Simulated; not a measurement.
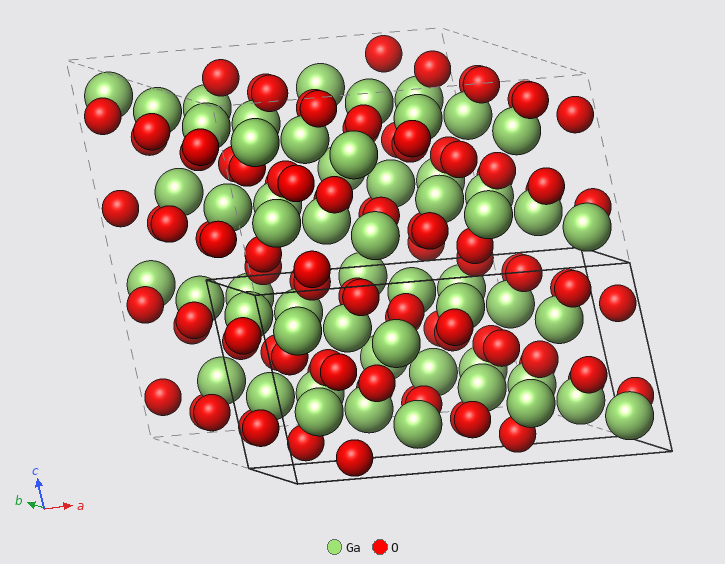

The figure gives a spheres-only picture of the atoms, viewed from a general direction. A 1×3×2 array of cells is drawn; the conventional unit cell has the solid edges. Cell: a = 12.375 Å, b = 3.077 Å, c = 5.874 Å, α = 90.00°, β = 103.83°, γ = 90.00°.

What structure is drawn here?

It has the composition Ga2O3. It is base-centred monoclinic, space group C2/m (No. 12). Cell content 8 Ga, 12 O; Z = 4. Ga takes two kinds of site: 4i with four O in a distorted tetrahedral arrangement at about 1.9 Å; 4i with six O in a distorted octahedral arrangement at about 2.0 to 2.1 Å. O takes three kinds of site: 4i with three Ga at about 1.9 to 2.0 Å; 4i with four Ga in a distorted tetrahedral arrangement at about 1.9 to 2.1 Å; 4i with three Ga in a distorted trigonal planar arrangement at about 1.9 to 2.0 Å.

Origin of the cell: a measured structure from the Crystallography Open Database. The cell was then strained or its atoms displaced on purpose. The atoms were relaxed in a fixed cell with the program, DFT, PBE, plane-wave PAW, scalar-relativistic, frozen cores.

Timing: the run behind this (10 atoms in its input) took 40 s of wall time on 4 threads of Intel Xeon 6975P-C (Granite Rapids), with a peak memory of 1.1 GiB. Launch command: `dft run input.yaml --threads 4 --pin off --max-ram 8192MiB --backend cpu --events-out ev --progress --plain --runs-dir out`. The host was shared with other jobs. The program was a development build.
